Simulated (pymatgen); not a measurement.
# X-ray and neutron powder patterns of Rb₂GeF₆

Rb₂GeF₆ in the cubic space group Fm3̄m, a = 8.443 Å (computed by DFT). The two patterns below are simulations from the same structure, for Cu Kα radiation (1.5418 Å) and neutrons of 1.225 Å (without magnetic scattering). The axis d doesn’t depend on the wavelength, so lines of the same planes stand at the same place.

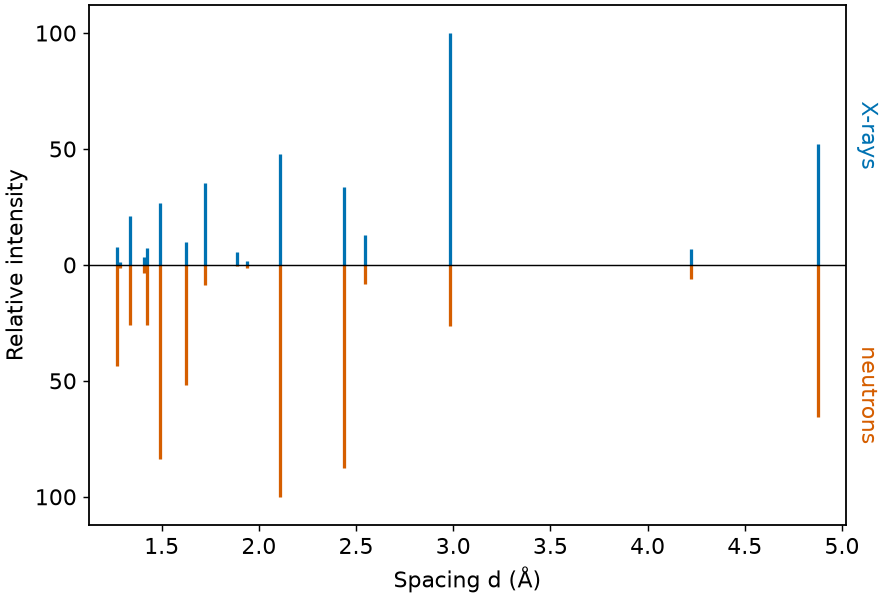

In the range that both cover, (220) (d = 2.985 Å) is the strongest line with X-rays and (400) (d = 2.111 Å) with neutrons. (440) goes from 27 % with X-rays to 84 % with neutrons. (220) goes from 100 % with X-rays to 26 % with neutrons. X-rays scatter from electrons, so Rb with 37 of them outweighs F with 9, and the atoms' scattering falls off towards small d. Neutrons scatter from nuclei, without such a fall-off, and with scattering lengths that have nothing to do with the number of electrons: 7.1 fm for Rb, 8.2 fm for Ge and 5.7 fm for F. The X-ray pattern was computed with the atoms at rest, the neutron pattern with B factors of 0.4 to 0.6 Å². Both patterns are scaled to their strongest line in the range shown; lines under about 0.5 % are missing. The run says nothing on whether this crystal structure is the stable one.

Measured cost of the runs behind these results (pymatgen, Rb2GeF6), all on 1 thread of Arm Neoverse V2, shared host:

| run | wall time |
| --- | --- |
| X-ray powder pattern | 1.5 s |
| neutron powder pattern | 1.2 s |
